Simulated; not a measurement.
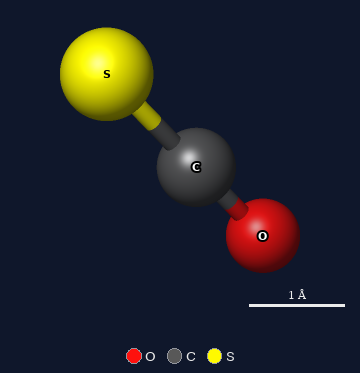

*The starting structure (ball-and-stick view, seen at an oblique angle).*

Bond lengths as drawn: C–O 1.15 Å and C–S 1.55 Å.

Geometry relaxation of COS

COS, computed with RKS PBE0-D4/def2-TZVP.

Figures and captions count atoms from 1; the log counts them from 0 in places.

The input
```yaml
crystal:
  periodic: [false, false, false]
  atoms:
    - {symbol: O, position_ang: [0.795601, 0.828616, 1.159678]}
    - {symbol: C, position_ang: [0.133271, 0.010821, 1.634653]}
    - {symbol: S, position_ang: [-0.753954, -1.083361, 2.290841]}
basis:
  gaussian: {orbitals: def2-TZVP}
hamiltonian: {xc: pbe0, dispersion: d4}
relax: {f_tol: 0.005, max_steps: 200}
```

Hardware: 4 threads of Arm Neoverse V2, 23 GiB of memory available, shared host.

Run as:
```bash
dft run in.yaml --threads 4 --pin off --events-out ev --progress --plain --max-ram 9574MiB
```

The program's output
```
Functional definition: PBE0
  name "PBE0"
  cite "Adamo & Barone, J. Chem. Phys. 110, 6158 (1999) doi:10.1063/1.478522"
  cite "Perdew, Burke & Ernzerhof, Phys. Rev. Lett. 77, 3865 (1996) doi:10.1103/PhysRevLett.77.3865"
  parent pbe
  parameter a = 0.25
  parameter kappa = 0.804
  parameter beta = 0.06672455060314922
  exchange = (1 - a)*pbe_x(kappa = kappa, mu = beta*pi^2/3) + a*exact_x
  correlation = pbe_c(beta = beta)
602 factors; their error is unknown
mean field evaluation 1: about -13910.7002 eV, gradient 4.3e1 eV
mean field evaluation 2: about -13895.8663 eV, gradient 9.3e1 eV
mean field evaluation 4: about -13914.0475 eV, gradient 6.9e0 eV
mean field evaluation 8: about -13914.1995 eV, gradient 1.9e-1 eV
mean field evaluation 16: about -13914.1995 eV, gradient 4.2e-5 eV
mean field -13914.19949070 eV, -511.3373999002 hartree, gradient 4.2e-5 eV, S^2 0.000000; 0 other end points of the search recorded, 0 dependent functions left out
the calculation of the forces begins
reference -13914.19950836 eV, -511.3374005490 hartree; 15, 15 occupied and 84, 84 virtual orbitals, 602 factors
relax step   1: F+E_penalty+E_count = -13914.23849289 eV  Δ(F+E_penalty+E_count) = +0.000e0 eV  max|allowed force component| = 2.927e-1 eV/Å  Δτ_max = 0.0000 Å  (27 SCF iters, accepted)
these checks for a lower state are left out or cut short: starts, cluster_reference, orbital_swaps, neighbouring_geometries, increment
602 factors; their error is unknown
mean field -13914.20001995 eV, -511.3374193496 hartree, gradient 1.8e-5 eV, S^2 0.000000; 0 other end points of the search recorded, 0 dependent functions left out
the calculation of the forces begins
reference -13914.20003760 eV, -511.3374199983 hartree; 15, 15 occupied and 84, 84 virtual orbitals, 602 factors
relax step   2: F+E_penalty+E_count = -13914.23902270 eV  Δ(F+E_penalty+E_count) = -5.298e-4 eV  max|allowed force component| = 1.083e-1 eV/Å  Δτ_max = 0.0015 Å  (32 SCF iters, accepted)
these checks for a lower state are left out or cut short: starts, cluster_reference, orbital_swaps, neighbouring_geometries, increment
602 factors; their error is unknown
mean field evaluation 32: about -13914.2002 eV, gradient 1.8e-5 eV
mean field -13914.20023433 eV, -511.3374272281 hartree, gradient 1.8e-5 eV, S^2 0.000000; 0 other end points of the search recorded, 0 dependent functions left out
the calculation of the forces begins
reference -13914.20025199 eV, -511.3374278768 hartree; 15, 15 occupied and 84, 84 virtual orbitals, 602 factors
relax step   3: F+E_penalty+E_count = -13914.23923148 eV  Δ(F+E_penalty+E_count) = -2.088e-4 eV  max|allowed force component| = 5.156e-2 eV/Å  Δτ_max = 0.0018 Å  (32 SCF iters, accepted)
these checks for a lower state are left out or cut short: starts, cluster_reference, orbital_swaps, neighbouring_geometries, increment
602 factors; their error is unknown
mean field -13914.20032558 eV, -511.3374305812 hartree, gradient 1.8e-5 eV, S^2 0.000000; 0 other end points of the search recorded, 0 dependent functions left out
the calculation of the forces begins
reference -13914.20034323 eV, -511.3374312299 hartree; 15, 15 occupied and 84, 84 virtual orbitals, 602 factors
relax step   4: F+E_penalty+E_count = -13914.23932428 eV  Δ(F+E_penalty+E_count) = -9.280e-5 eV  max|allowed force component| = 6.748e-3 eV/Å  Δτ_max = 0.0027 Å  (32 SCF iters, accepted)
these checks for a lower state are left out or cut short: starts, cluster_reference, orbital_swaps, neighbouring_geometries, increment
602 factors; their error is unknown
mean field -13914.20032762 eV, -511.3374306563 hartree, gradient 1.8e-5 eV, S^2 0.000000; 0 other end points of the search recorded, 0 dependent functions left out
the calculation of the forces begins
reference -13914.20034527 eV, -511.3374313050 hartree; 15, 15 occupied and 84, 84 virtual orbitals, 602 factors
relax step   5: F+E_penalty+E_count = -13914.23932556 eV  Δ(F+E_penalty+E_count) = -1.279e-6 eV  max|allowed force component| = 2.916e-5 eV/Å  Δτ_max = 0.0001 Å  (32 SCF iters, accepted)
602 factors; their error is unknown
mean field evaluation 64: about -13914.2003 eV, gradient 2.4e-2 eV
```

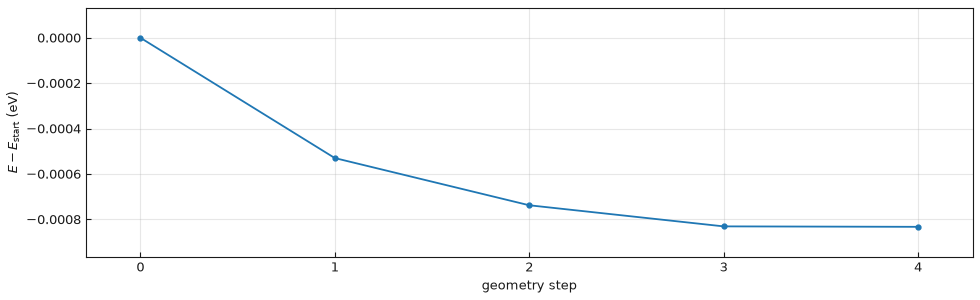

*Progress of the relaxation, step by step (the first geometry is step 0 here and step 1 in the log).*

The energy falls by 0.001 eV in 4 geometry steps. The largest force component goes from 0.29 to under 0.0001 eV/Å. The atom that moves furthest after the best rigid fit is C2 (0.006 Å). By element the largest moves are C 0.006 Å, O 0.003 Å, S 0.003 Å. (Atoms are counted from 1 in the order of the input.)

```
mean field -13914.20032762 eV, -511.3374306563 hartree, gradient 1.8e-5 eV, S^2 0.000000; 1 other end points of the search recorded, 0 dependent functions left out
the calculation of the forces begins
reference -13914.20034527 eV, -511.3374313050 hartree; 15, 15 occupied and 84, 84 virtual orbitals, 602 factors
Total energy: -13914.23934321 eV, -511.3388644529 hartree
Atom 0 at     0.794731     0.827332     1.157070 Å, force    -0.000014    -0.000017     0.000002 eV/Å
Atom 1 at     0.135571     0.014026     1.638611 Å, force     0.000023     0.000029    -0.000003 eV/Å
Atom 2 at    -0.755384    -1.085281     2.289491 Å, force    -0.000009    -0.000012     0.000001 eV/Å
Dipole moment:    -0.083658    -0.103221     0.061115 e Å
```

Trajectory as extended XYZ (Å, eV, eV/Å), 5 frames, from step=1 to step=5
```
3
Properties=species:S:1:pos:R:3:forces:R:3 step=1 energy=-13914.23849
O     0.7956    0.8286    1.1597   -0.1339  -0.1685   0.0483
C     0.1333    0.0108    1.6347    0.2328   0.2927  -0.0859
S    -0.7540   -1.0834    2.2908   -0.0989  -0.1243   0.0375
3
Properties=species:S:1:pos:R:3:forces:R:3 step=2 energy=-13914.23902
O     0.7951    0.8279    1.1595   -0.0254  -0.0339  -0.0212
C     0.1341    0.0120    1.6350    0.0842   0.1083   0.0071
S    -0.7543   -1.0838    2.2907   -0.0588  -0.0745   0.0141
3
Properties=species:S:1:pos:R:3:forces:R:3 step=3 energy=-13914.23923
O     0.7951    0.8279    1.1585    0.0023   0.0012  -0.0274
C     0.1350    0.0132    1.6360   -0.0093  -0.0085   0.0516
S    -0.7552   -1.0850    2.2907    0.0070   0.0074  -0.0242
3
Properties=species:S:1:pos:R:3:forces:R:3 step=4 energy=-13914.23932
O     0.7947    0.8273    1.1572    0.0049   0.0060  -0.0046
C     0.1355    0.0140    1.6385    0.0005   0.0008   0.0014
S    -0.7553   -1.0852    2.2895   -0.0054  -0.0067   0.0032
3
Properties=species:S:1:pos:R:3:forces:R:3 step=5 energy=-13914.23933
O     0.7947    0.8273    1.1571    0.0000   0.0000   0.0000
C     0.1356    0.0140    1.6386    0.0000   0.0000   0.0000
S    -0.7554   -1.0853    2.2895    0.0000   0.0000   0.0000
```

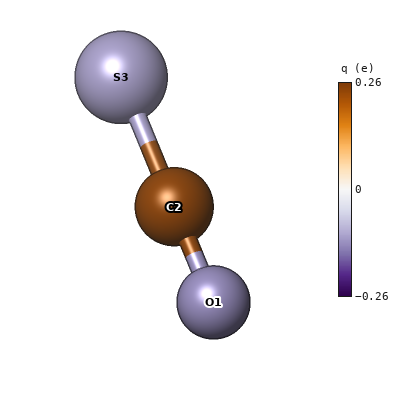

*Mulliken charges, as the colour of each atom (ball-and-stick view, seen at an oblique angle; atoms are numbered from 1 in the order of the input; Mulliken charges depend strongly on the basis).*

By element: O −0.13, C +0.25 and S −0.12 e.

Key numbers

```json
{"quantity": "outcome", "value": "converged"}
{"quantity": "total energy", "value": "−13914.2393 eV"}
{"quantity": "mean-field energy", "value": "−13914.2003 eV"}
{"quantity": "dispersion energy", "value": "−0.0390 eV"}
{"quantity": "SCF solution under orbital rotations", "value": "stable"}
{"quantity": "largest force (length of the vector) at the end", "value": "under 0.001 eV/Å"}
{"quantity": "dipole moment", "value": "0.70 D"}
{"quantity": "wall time", "value": "2.4 s (CPU time 8.1 s)"}
{"quantity": "peak memory", "value": "0.41 GiB"}
```
